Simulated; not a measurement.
# NbCo2: one candidate structure

Aim: relax NbCo2 from this start, structure listed in a database for this formula (P6_3/mmc, No. 194), and see where it ends.

Program: an electronic-structure code. Level of theory: DFT PBE, scalar-relativistic, plane waves, PAW. These are calculated values, not measurements.

## (1) Starting point

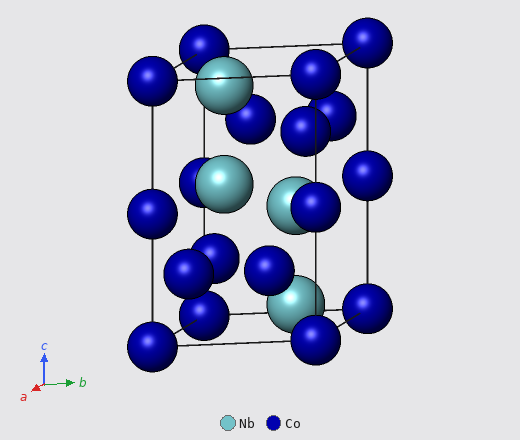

Start, viewed slightly off an axis; niobium teal, cobalt blue. Atoms on the faces are drawn again on the opposite ones.

As a file:

```
Nb Co
1.0
     4.78153    0.00000    0.00000
    -2.39077    4.14093    0.00000
     0.00000    0.00000    7.76508
Nb Co
4 8
Direct
  0.33333 0.66667 0.43591
  0.66667 0.33333 0.56409
  0.66667 0.33333 0.93591
  0.33333 0.66667 0.06409
  0.00000 0.00000 0.50000
  0.00000 0.00000 0.00000
  0.83129 0.16871 0.25000
  0.83129 0.66257 0.25000
  0.33743 0.16871 0.25000
  0.16871 0.83129 0.75000
  0.16871 0.33743 0.75000
  0.66257 0.83129 0.75000
```

## (2) Probe: one point at the start

Input file input.yaml:

```yaml
crystal:
  lattice:
    - [4.7815340376, 0.0, 0.0]
    - [-2.3907670188, 4.1409299457, 0.0]
    - [0.0, 0.0, 7.765084]
  atoms:
    - { symbol: Nb, position: [0.33333333, 0.66666667, 0.435909] }
    - { symbol: Nb, position: [0.66666667, 0.33333333, 0.564091] }
    - { symbol: Nb, position: [0.66666667, 0.33333333, 0.935909] }
    - { symbol: Nb, position: [0.33333333, 0.66666667, 0.064091] }
    - { symbol: Co, position: [0.0, 0.0, 0.5], spin: 3.0 }
    - { symbol: Co, position: [0.0, 0.0, 0.0], spin: 3.0 }
    - { symbol: Co, position: [0.831286, 0.168714, 0.25], spin: 3.0 }
    - { symbol: Co, position: [0.831286, 0.662572, 0.25], spin: 3.0 }
    - { symbol: Co, position: [0.337428, 0.168714, 0.25], spin: 3.0 }
    - { symbol: Co, position: [0.168714, 0.831286, 0.75], spin: 3.0 }
    - { symbol: Co, position: [0.168714, 0.337428, 0.75], spin: 3.0 }
    - { symbol: Co, position: [0.662572, 0.831286, 0.75], spin: 3.0 }
basis:
  ecutwfc: 420
kpoints:
  mp_grid: { grid: [6, 6, 4] }
hamiltonian:
  xc: pbe
scf:
  occupations: { method: gaussian, width: 0.1 }
  lower_state_search: "off"
output:
  forces: true
  stress: true
  eigenvalues: true
  populations: true
magnetization:
  spin_polarized: true
```

The run is started by

```
$ dft run input.yaml --threads 1 --pin off --max-ram 2560MiB --backend cpu --events-out ev --progress --plain --runs-dir out
```

Output, cut to the lines that bear on the results:

```text
Warning: RAYON_NUM_THREADS=1 ignored (pool sized by the plan → 1); use --threads N
[...]
Pseudopotentials: kind: paw
Pseudopotential: Nb, paw, valence charge 13, recommended cutoff 420 eV (normal), Nb.paw
Pseudopotential: Co, paw, valence charge 17, recommended cutoff 420 eV (normal), Co.paw
Functional definition: PBE
[...]
Crystal: 12 atoms, lattice volume = 153.749 Å³
Basis set: ecut = 420 eV, 2971 PW (Γ), exchange–correlation on 64×64×108 points (8 copies of the dense FFT grid, shifted against one another)
Bands: 128, of which v1, the nominal top of the filled ones, is band 94 counted from 1 (93 counted from 0)
Symmetry: 24 space group operations
[...]
--- Stress (GPa, compression-positive) ---
       -0.705567      -0.000000       0.000000
       -0.000000      -0.705567      -0.000000
        0.000000      -0.000000      -1.442383
  P = ⅓ Tr σ = -0.9512 GPa (-9.512 kbar)
--- Band table (eV; the first three rows and the last of 42) ---
[...]
--- Löwdin populations: 12 sites ---
  site symbol       q [e]    m [muB]
     0     Nb     13.1755    -0.0611
     1     Nb     13.1755    -0.0611
     2     Nb     13.1755    -0.0611
     3     Nb     13.1755    -0.0611
     4     Co     16.6497     0.9288
     5     Co     16.6497     0.9288
     6     Co     16.6865     0.5446
     7     Co     16.6865     0.5446
     8     Co     16.6865     0.5446
     9     Co     16.6865     0.5446
    10     Co     16.6865     0.5446
    11     Co     16.6865     0.5446
  spilling = 0.009999 (of n_electrons = 188.000000)
```

Run time: 57 s. Hardware: 1 thread of Intel Xeon 6975P-C (Granite Rapids), shared host; peak memory 0.94 GiB.

Per atom:

```tsv
atom	moment in the atom's sphere (μB)	Löwdin electrons
Nb1	-0.04	13.18
Nb2	-0.04	13.18
Nb3	-0.04	13.18
Nb4	-0.04	13.18
Co5	0.93	16.65
Co6	0.93	16.65
Co7	0.55	16.69
Co8	0.55	16.69
Co9	0.55	16.69
Co10	0.55	16.69
Co11	0.55	16.69
Co12	0.55	16.69
```

The Löwdin counts miss 1.88 of the 188 electrons, which the atomic orbitals do not span, so they are no charges.

The probe gives pressure -1.0 GPa, largest force 0.03 eV/Å, gap on this mesh none (metal). The gap decides the next run's mesh: 12×12×6 points.

## (3) Relaxing cell and atoms

Input file input.yaml:

```yaml
crystal:
  lattice:
    - [4.7815340376, 0.0, 0.0]
    - [-2.3907670188, 4.1409299457, 0.0]
    - [0.0, 0.0, 7.765084]
  atoms:
    - { symbol: Nb, position: [0.33333333, 0.66666667, 0.435909] }
    - { symbol: Nb, position: [0.66666667, 0.33333333, 0.564091] }
    - { symbol: Nb, position: [0.66666667, 0.33333333, 0.935909] }
    - { symbol: Nb, position: [0.33333333, 0.66666667, 0.064091] }
    - { symbol: Co, position: [0.0, 0.0, 0.5], spin: 1.03 }
    - { symbol: Co, position: [0.0, 0.0, 0.0], spin: 1.03 }
    - { symbol: Co, position: [0.831286, 0.168714, 0.25], spin: 0.6 }
    - { symbol: Co, position: [0.831286, 0.662572, 0.25], spin: 0.6 }
    - { symbol: Co, position: [0.337428, 0.168714, 0.25], spin: 0.6 }
    - { symbol: Co, position: [0.168714, 0.831286, 0.75], spin: 0.6 }
    - { symbol: Co, position: [0.168714, 0.337428, 0.75], spin: 0.6 }
    - { symbol: Co, position: [0.662572, 0.831286, 0.75], spin: 0.6 }
basis:
  ecutwfc: 420
kpoints:
  mp_grid: { grid: [12, 12, 6] }
hamiltonian:
  xc: pbe
scf:
  occupations: { method: gaussian, width: 0.1 }
output:
  forces: true
  stress: true
  eigenvalues: true
  populations: true
magnetization:
  spin_polarized: true
relax:
  adjacent_minimum: "off"
  f_tol: 0.01
  max_steps: 80
  cell: { stress_tol: 0.05 }
```

The run is started by

```
$ dft run input.yaml --threads 1 --pin off --max-ram 2560MiB --backend cpu --events-out ev --progress --plain --runs-dir out
```

Output:

```text
Warning: RAYON_NUM_THREADS=1 ignored (pool sized by the plan → 1); use --threads N
Engine: dft, x86_64-unknown-linux-gnu
[... 4 set-up lines as earlier in the session ...]
  parameter kappa = 0.804
  parameter beta = 0.06672455060314922
  exchange = pbe_x(kappa = kappa, mu = beta*pi^2/3)
  correlation = pbe_c(beta = beta)
Crystal: 12 atoms, lattice volume = 153.749 Å³
Basis set: ecut = 420 eV, 2971 PW (Γ), exchange–correlation on 64×64×108 points (8 copies of the dense FFT grid, shifted against one another)
Bands: 117, of which v1, the nominal top of the filled ones, is band 94 counted from 1 (93 counted from 0)
[... 1 set-up line as earlier in the session ...]
Space group: P63/mmc (ITA 194), of the structure as read, at distance tolerance 5.4e-5 Å
Magnetic group: BNS 194.263 (UNI 1493), of the structure as read, at distance tolerance 5.4e-5 Å
k-points: 76 of 864
Non-local potential: Nb, projectors of the file, l = 0: 3, l = 1: 2, l = 2: 2, l = 3: 1
Non-local potential: Co, projectors of the file, l = 0: 3, l = 1: 2, l = 2: 3, l = 3: 1
PAW form: soft (Blöchl's): semilocal exchange-correlation on the pseudo side does not see the compensation charge
PAW one-centre angular grid: Nb, 590 points (default); XC on 64 Gauss nodes
PAW one-centre angular grid: Co, 590 points (default); XC on 64 Gauss nodes
Initial density: superposition of atomic densities (chi_scale 0.1, normalization cell)
Starting moments: Σ|m| = 5.66 μB on 8 of 12 sites
Initial wavefunctions: pseudopotential atomic-orbital guess
Functional: x = pbe(κ = 0.804, μ = 0.2195149727645171), c = pbe(β = 0.06672455060314922)
SCF iter   1: F=—  HF=-59219.392643 eV  |F-HF|=—  |Δ(HF+E_count)|=         —  Δρ=5.41e-2 (↑5.12e-2 ↓5.41e-2)  dr2=2.70e1  dr2_m=9.51e-2  M=4.848 μB ∫|m|=5.780 μB  β_m=0.30  ethr=3.10e-3  ⟨swp⟩=4.1  Hψ=50915  notcnv=0  defer=80
Mixer restart at iter 1: flushing history
preconditioner: auto → Kerker (q_TF=auto, 2.821 Å⁻¹)  [metal: Δε(μ)=0.002 eV  Ē_g=10.624 eV  σ=0.100 eV  W_gap=0.01  n_scr=54 (ndim 8)  ℏωp=32.3 eV  f_vac=0.000  D(μ)=14.96/eV (n_scr^D=196)]
spin=Collinear: Kerker preconditioning applied to the charge; magnetization (m = ρ↑ − ρ↓) channel mixes plain (no charge-response kernel on spin).
SCF iter   2: F=—  HF=-59217.535905 eV  |F-HF|=—  |Δ(HF+E_count)|=    1.86e0  Δρ=3.87e-2 (↑3.87e-2 ↓3.70e-2)  dr2=2.06e1  dr2_m=5.17e-2  M=4.741 μB ∫|m|=5.773 μB  β_m=0.63  ethr=3.10e-3  ⟨swp⟩=2.1  Hψ=22738  notcnv=0  defer=1836
SCF iter   3: F=—  HF=-59221.289582 eV  |F-HF|=—  |Δ(HF+E_count)|=    3.75e0  Δρ=2.30e-2 (↑2.30e-2 ↓2.28e-2)  dr2=2.42e0  dr2_m=2.77e-3  M=4.601 μB ∫|m|=5.669 μB  β_m=0.63  ethr=3.10e-3  ⟨swp⟩=3.0  Hψ=30324  notcnv=0  defer=1835
SCF iter   4: F=—  HF=-59220.321140 eV  |F-HF|=—  |Δ(HF+E_count)|=   9.68e-1  Δρ=6.74e-3 (↑6.47e-3 ↓6.74e-3)  dr2=2.59e-1  dr2_m=2.64e-3  M=4.526 μB ∫|m|=5.639 μB  β_m=0.72  ethr=1.29e-3  ⟨swp⟩=2.5  Hψ=29298  notcnv=0  defer=1757
SCF iter   5: F=—  HF=-59220.360921 eV  |F-HF|=—  |Δ(HF+E_count)|=         —  Δρ=5.94e-3 (↑5.94e-3 ↓5.50e-3)  dr2=1.01e-1  dr2_m=1.16e-3  M=4.580 μB ∫|m|=5.589 μB  β_m=0.72  ethr=1.38e-4  ⟨swp⟩=2.0  Hψ=28339  notcnv=0  defer=1757
Mixer restart at iter 5: flushing history
SCF iter   6: F=—  HF=-59220.387159 eV  |F-HF|=—  |Δ(HF+E_count)|=   2.62e-2  Δρ=4.50e-3 (↑4.50e-3 ↓3.53e-3)  dr2=6.20e-2  dr2_m=4.52e-4  M=4.615 μB ∫|m|=5.606 μB  β_m=0.58  ethr=5.35e-5  ⟨swp⟩=2.0  Hψ=33811  notcnv=0  defer=1757
SCF iter   7: F=—  HF=-59220.368747 eV  |F-HF|=—  |Δ(HF+E_count)|=   1.84e-2  Δρ=1.85e-3 (↑1.26e-3 ↓1.85e-3)  dr2=9.06e-3  dr2_m=4.05e-4  M=4.636 μB ∫|m|=5.604 μB  β_m=0.71  ethr=3.30e-5  ⟨swp⟩=2.1  Hψ=28406  notcnv=0  defer=1709
SCF iter   8: F=—  HF=-59220.369599 eV  |F-HF|=—  |Δ(HF+E_count)|=   8.52e-4  Δρ=6.27e-4 (↑2.51e-4 ↓6.27e-4)  dr2=4.87e-4  dr2_m=1.44e-4  M=4.672 μB ∫|m|=5.612 μB  β_m=0.85  ethr=4.82e-6  ⟨swp⟩=1.9  Hψ=23328  notcnv=0  defer=1709
SCF iter   9: F=—  HF=-59220.369675 eV  |F-HF|=—  |Δ(HF+E_count)|=   7.65e-5  Δρ=4.02e-4 (↑4.02e-4 ↓2.27e-4)  dr2=4.22e-4  dr2_m=2.05e-5  M=4.687 μB ∫|m|=5.611 μB  β_m=0.92  ethr=2.59e-7  ⟨swp⟩=2.1  Hψ=31822  notcnv=0  defer=1709
SCF iter  10: F=—  HF=-59220.369663 eV  |F-HF|=—  |Δ(HF+E_count)|=   1.20e-5  Δρ=2.84e-4 (↑2.84e-4 ↓2.55e-4)  dr2=2.05e-4  dr2_m=2.06e-5  M=4.699 μB ∫|m|=5.612 μB  β_m=0.64  ethr=2.25e-7  ⟨swp⟩=2.0  Hψ=24057  notcnv=0  defer=1709
SCF iter  11: F=—  HF=-59220.369638 eV  |F-HF|=—  |Δ(HF+E_count)|=   2.52e-5  Δρ=1.54e-4 (↑5.71e-5 ↓1.54e-4)  dr2=2.86e-5  dr2_m=1.08e-5  M=4.705 μB ∫|m|=5.612 μB  β_m=0.82  ethr=1.09e-7  ⟨swp⟩=2.0  Hψ=29282  notcnv=0  defer=1709
SCF iter  12: F=—  HF=-59220.369640 eV  |F-HF|=—  |Δ(HF+E_count)|=   2.18e-6  Δρ=6.65e-5 (↑4.02e-5 ↓6.65e-5)  dr2=1.39e-5  dr2_m=5.33e-7  M=4.712 μB ∫|m|=5.612 μB  β_m=0.91  ethr=1.52e-8  ⟨swp⟩=2.1  Hψ=22133  notcnv=0  defer=1709
SCF iter  13: F=—  HF=-59220.369640 eV  |F-HF|=—  |Δ(HF+E_count)|=   1.90e-7  Δρ=1.02e-5 (↑7.22e-6 ↓1.02e-5)  dr2=2.43e-7  dr2_m=3.42e-8  M=4.713 μB ∫|m|=5.612 μB  β_m=0.96  ethr=7.39e-9  ⟨swp⟩=2.1  Hψ=22426  notcnv=0  defer=1709
SCF iter  14: F=—  HF=-59220.369640 eV  |F-HF|=—  |Δ(HF+E_count)|=   3.43e-8  Δρ=6.90e-6 (↑5.72e-6 ↓6.90e-6)  dr2=1.19e-7  dr2_m=2.02e-8  M=4.714 μB ∫|m|=5.612 μB  β_m=0.98  ethr=1.29e-10  ⟨swp⟩=2.0  Hψ=31727  notcnv=0  defer=1709
SCF iter  15: F=—  HF=-59220.369640 eV  |F-HF|=—  |Δ(HF+E_count)|=   1.73e-8  Δρ=6.91e-6 (↑4.87e-6 ↓6.91e-6)  dr2=1.32e-7  dr2_m=1.05e-8  M=4.714 μB ∫|m|=5.612 μB  β_m=0.99  ethr=6.33e-11  ⟨swp⟩=1.0  Hψ=17784  notcnv=0  defer=1709
SCF iter  16: F=—  HF=-59220.369640 eV  |F-HF|=—  |Δ(HF+E_count)|=   4.21e-9  Δρ=2.76e-6 (↑6.73e-7 ↓2.76e-6)  dr2=1.17e-8  dr2_m=2.40e-9  M=4.714 μB ∫|m|=5.611 μB  β_m=0.99  ethr=6.33e-11  ⟨swp⟩=2.0  Hψ=24284  notcnv=0  defer=1709
SCF iter  17: F=-59220.369640 eV  HF=-59220.369640 eV  |F-HF|=8.98e-8  |Δ(HF+E_count)|=   4.15e-9  Δρ=5.59e-6 (↑2.93e-6 ↓5.59e-6)  dr2=9.76e-8  dr2_m=2.75e-9  M=4.714 μB ∫|m|=5.611 μB  ethr=6.25e-12  ⟨swp⟩=8.2  Hψ=57888  notcnv=0
SCF 1 converged in 17 iterations: F = -59220.369640 eV  dr2 = 9.76e-8
relax step   1: F+E_penalty+E_count = -59220.36963996 eV  Δ(F+E_penalty+E_count) = +0.000e0 eV  max|allowed force component| = 2.832e-2 eV/Å  Δτ_max = 0.0000 Å  P = -0.979 GPa  Ω = 153.749 Å³  (17 SCF iters, dr2 threshold 1.00e-7 eV, accepted)
[... 19 lines left out ...]
relax step   2: F+E_penalty+E_count = -59220.37323888 eV  Δ(F+E_penalty+E_count) = -3.599e-3 eV  max|allowed force component| = 1.140e-2 eV/Å  Δτ_max = 0.0011 Å  P = +0.037 GPa  Ω = 153.043 Å³  energy of the carried Pulay correction = +4.830e-4 eV  (11 SCF iters, dr2 threshold 1.20e-6 eV, accepted)
[... 13 lines left out ...]
relax step   3: F+E_penalty+E_count = -59220.37333377 eV  Δ(F+E_penalty+E_count) = -9.489e-5 eV  max|allowed force component| = 7.944e-3 eV/Å  Δτ_max = 0.0006 Å  P = +0.036 GPa  Ω = 153.051 Å³  energy of the carried Pulay correction = +4.780e-4 eV  (8 SCF iters, dr2 threshold 3.10e-8 eV, accepted)
[... 14 lines left out ...]
relax step   4: F+E_penalty+E_count = -59220.37333034 eV  Δ(F+E_penalty+E_count) = +3.436e-6 eV  max|allowed force component| = 4.447e-3 eV/Å  Δτ_max = 0.0008 Å  P = +0.005 GPa  Ω = 153.079 Å³  energy of the carried Pulay correction = +4.583e-4 eV  (9 SCF iters, dr2 threshold 7.22e-9 eV, accepted)
[... 17 lines left out ...]
relax step   5: F+E_penalty+E_count = -59220.37290973 eV  Δ(F+E_penalty+E_count) = +4.206e-4 eV  max|allowed force component| = 4.464e-3 eV/Å  Δτ_max = 0.0000 Å  P = +0.001 GPa  Ω = 153.079 Å³  stress off target by 2.31e-2 GPa  SCF on the basis re-selected at this cell (its energy is not comparable with the rows above)  (12 SCF iters)
basis re-selected at this cell: Δ(F+E_penalty+E_count) = +4.206e-4 eV, ΔP = -0.004 GPa vs the last step (what re-selecting the basis moved, of the pressure what is left beyond the Pulay correction that the steps carried, after the strain that the cell walked since its last selection, with what the two solves' SCF thresholds leave and, on support functions, any second-order correction that the steps lacked; it is no measure of the basis error at this ecutwfc). This SCF's stress stands 2.31e-2 GPa from its target on what of the cell is left free (relax.cell.stress_tol is 5.00e-2 GPa) and its largest allowed force component is 4.46e-3 eV/Å (relax.f_tol is 1.00e-2 eV/Å): within both
SCF converged after 12 iterations
Magnetization: 4.6851 μB (96.3425 up, 91.6575 down)
Absolute magnetization: 5.5599 μB (∫|ρ↑−ρ↓|, with the PAW one-centre terms)
Spin contamination: 0.2204 ħ² per cell (⟨S²⟩ above its minimum at these occupations)
Per-site moments (μB) at R_I (Å): [(-0.041143150111658665, 1.147890078033183), (-0.041143150111658554, 1.147890078033183), (-0.041143150111658575, 1.1478900780331822), (-0.04114315011165837, 1.1478900780331822), (0.9427610427391006, 0.9844845866260337), (0.9427610427391008, 0.9844845866260332), (0.5316966148300939, 0.9725148089002272), (0.5316966148300947, 0.9725148089002277), (0.5316966148300944, 0.9725148089002272), (0.5316966148300942, 0.9725148089002277), (0.5316966148300943, 0.9725148089002277), (0.5316966148300949, 0.9725148089002277)]
Free energy (F): -59220.372910 eV
Harris-Foulkes:  -59220.372910 eV  (|F-HF|=1.16e-10)
Internal energy: -59220.283399 eV  (E = F + TS)
E sigma→0 (E₀):  -59220.328154 eV
Entropy (-TS):   -0.089510 eV (-7.459 meV/atom)
Fermi energy:    19.298455 eV
--- Per-component energies (eV) ---
  E_band       = -2102.516661
  E_kinetic    = 5226.304700
  E_local      = -28022.574620  (includes V_loc(G=0)·N_el)
  E_nonlocal   = 4083.979190
  E_hartree    = 11718.585909
  E_xc         = -1983.184441
  E_vxc        = -2505.327979  (∫ρ·V_xc dr)
  E_paw        = -24402.118824  (= ΣΔE_a)
  E_vpaw       = -4322.070234  (= ΣTr[D̂ρ^β])
  E_aug_tail   = 0.000690  (compensation charges beyond the density's cutoff)
  E_ewald      = -25841.276004
  E_smearing   = -0.089510  (= −TS)
  E_closure    = 0.000000  (closes the sum)
  Σ components = -59220.372910   (vs F -59220.372910, Δ=0.00e0)
--- Forces (eV/Å), atoms counted from 1 ---
  atom   1  Nb    -0.00000000    -0.00000000    -0.00446350
  atom   2  Nb    -0.00000000     0.00000000     0.00446350
  atom   3  Nb     0.00000000     0.00000000    -0.00446350
  atom   4  Nb    -0.00000000    -0.00000000     0.00446350
  atom   5  Co     0.00000000     0.00000000     0.00000000
  atom   6  Co     0.00000000    -0.00000000     0.00000000
  atom   7  Co     0.00232340    -0.00134141     0.00000000
  atom   8  Co     0.00000000     0.00268283    -0.00000000
  atom   9  Co    -0.00232340    -0.00134141    -0.00000000
  atom  10  Co    -0.00232340     0.00134141    -0.00000000
  atom  11  Co     0.00000000    -0.00268283    -0.00000000
  atom  12  Co     0.00232340     0.00134141     0.00000000
  max |Σ_I F_I| component: 1.41e-17 eV/Å
--- Stress (GPa, compression-positive) ---
        0.012725      -0.000000      -0.000000
        0.000000       0.012725      -0.000000
       -0.000000       0.000000      -0.023131
  P = ⅓ Tr σ = 0.0008 GPa (0.008 kbar)
--- Band table (eV; the first three rows and the last of 152) ---
  k-point 0 ↑: bands = ["-76.3703", "-76.3677", "-76.0893", "-76.0867", "-76.0430", "-76.0430", "-76.0430", "-76.0430", "-39.8142", "-39.7941", "-39.5930", "-39.5930", "-39.5881", "-39.5811", "-39.5811", "-39.5264", "-39.4043", "-39.4043", "-39.3955", "-39.3955", "-39.3305", "-39.2876", "-39.2876", "-39.2858", "-39.2649", "-39.2649", "-39.2211", "-39.2211", "-39.2191", "-39.2191", "-39.2130", "-39.2130", "-35.6821", "-35.6311", "-35.5634", "-35.5149", "-11.9167", "-11.9167", "-11.9078", "-11.9049", "-11.8696", "-11.8696", "-11.4988", "-11.4988", "-11.4788", "-11.4651", "-11.4489", "-11.4489", "11.0870", "13.2641", "13.9114", "14.5668", "14.8630", "14.8630", "15.0018", "15.0018", "15.0616", "15.1141", "15.6607", "15.6927", "15.8668", "15.8668", "16.1548", "16.1548", "16.2932", "16.2932", "16.4307", "16.5171", "16.5171", "16.5247", "16.5247", "17.1332", "17.1332", "17.1808", "17.3912", "17.3912", "17.7846", "17.7846", "17.8998", "17.9422", "17.9422", "18.0519", "18.0519", "18.2353", "18.2406", "18.2406", "18.3000", "18.3337", "18.3337", "18.3963", "18.4844", "18.4844", "18.5237", "18.8174", "18.8174", "19.1378", "19.1837", "19.1837", "19.5546", "19.5546", "19.6150", "19.6152", "20.1407", "20.1407", "20.2225", "20.2225", "21.6687", "21.8572", "22.4848", "22.4872", "22.4872", "22.5087", "22.5087", "24.4446", "24.4446", "26.1534", "26.8793"]
[... 3 lines left out ...]
--- Relaxed structure (4 steps of the walk, 4 accepted, 1 SCFs on fresh bases) ---
  F+E_penalty+E_count = -59220.37290973 eV   max|allowed force component| = 4.464e-3 eV/Å   (the final SCF, on the basis selected at the relaxed cell)
  cell:  # Å, volume = 153.0792 Å³
    - [4.780380294164546, -6.880393592147906e-34, 3.6403752034392025e-19]
    - [-2.390190147082273, 4.139930774497024, -1.8201876017196024e-19]
    - [5.911872429155249e-19, -1.3957882896749932e-34, 7.735008000939011]
  atoms:
    - { symbol: Nb, position: [0.3333333333333333, 0.6666666666666666, 0.4362139508729052] }
    - { symbol: Nb, position: [0.6666666666666666, 0.3333333333333333, 0.563786049127095] }
    - { symbol: Nb, position: [0.6666666666666666, 0.3333333333333333, 0.9362139508729053] }
    - { symbol: Nb, position: [0.3333333333333333, 0.6666666666666666, 0.06378604912709486] }
    - { symbol: Co, position: [6.535150558962599e-21, -1.5273169930004388e-20, 0.5] }
    - { symbol: Co, position: [6.5351505589626124e-21, -1.5273169930004373e-20, -2.327088310711352e-21] }
    - { symbol: Co, position: [0.8310616528994499, 0.16893834710055017, 0.25] }
    - { symbol: Co, position: [0.8310616528994499, 0.6621233057988997, 0.25] }
    - { symbol: Co, position: [0.33787669420110045, 0.16893834710055017, 0.25] }
    - { symbol: Co, position: [0.16893834710055017, 0.8310616528994498, 0.7500000000000001] }
    - { symbol: Co, position: [0.16893834710055017, 0.33787669420110034, 0.7500000000000001] }
    - { symbol: Co, position: [0.6621233057988997, 0.8310616528994498, 0.7500000000000001] }
--- Löwdin populations: 12 sites ---
  site symbol       q [e]    m [muB]
     0     Nb     13.1771    -0.0577
     1     Nb     13.1771    -0.0577
     2     Nb     13.1771    -0.0577
     3     Nb     13.1771    -0.0577
     4     Co     16.6490     0.9380
     5     Co     16.6490     0.9380
     6     Co     16.6867     0.5281
     7     Co     16.6867     0.5281
     8     Co     16.6867     0.5281
     9     Co     16.6867     0.5281
    10     Co     16.6867     0.5281
    11     Co     16.6867     0.5281
  spilling = 0.009964 (of n_electrons = 188.000000)
```

Run time: 11 min. Hardware: 1 thread of Intel Xeon 6975P-C (Granite Rapids), shared host; peak memory 2 GiB.

Step by step:

| step | E - E(step 1) (eV/cell) | largest force component (eV/Å) | pressure (GPa) | volume (Å³) |
| --- | --- | --- | --- | --- |
| 1 | 0.0000 | 0.0283 | -0.98 | 153.75 |
| 2 | -0.0036 | 0.0114 | 0.04 | 153.04 |
| 3 | -0.0037 | 0.0079 | 0.04 | 153.05 |
| 4 | -0.0037 | 0.0044 | 0.00 | 153.08 |
| 5 | -0.0033 | 0.0045 | 0.00 | 153.08 |

Step 1 is the start. Step 5 repeats the geometry before it on a plane-wave basis chosen anew for that cell, so its energy need not be comparable with the rows above.

|  | before | after | change |
| --- | --- | --- | --- |
| a (Å) | 4.782 | 4.780 | 0.0 % |
| b (Å) | 4.782 | 4.780 | 0.0 % |
| c (Å) | 7.765 | 7.735 | -0.4 % |
| volume (Å³/atom) | 12.81 | 12.76 | -0.4 % |
| shortest distance (Å) | 2.361 | 2.358 | -0.2 % |
| space group (0.01 Å) | P6_3/mmc | P6_3/mmc | same |

Forces and stress were held to the start's 24 operations: a distortion of lower symmetry was not tested.

Per atom:

```tsv
atom	moment in the atom's sphere (μB)	Löwdin electrons
Nb1	-0.04	13.18
Nb2	-0.04	13.18
Nb3	-0.04	13.18
Nb4	-0.04	13.18
Co5	0.94	16.65
Co6	0.94	16.65
Co7	0.53	16.69
Co8	0.53	16.69
Co9	0.53	16.69
Co10	0.53	16.69
Co11	0.53	16.69
Co12	0.53	16.69
```

The Löwdin counts miss 1.87 of the 188 electrons, which the atomic orbitals do not span, so they are no charges.

(Continued in part 2 of 2.)
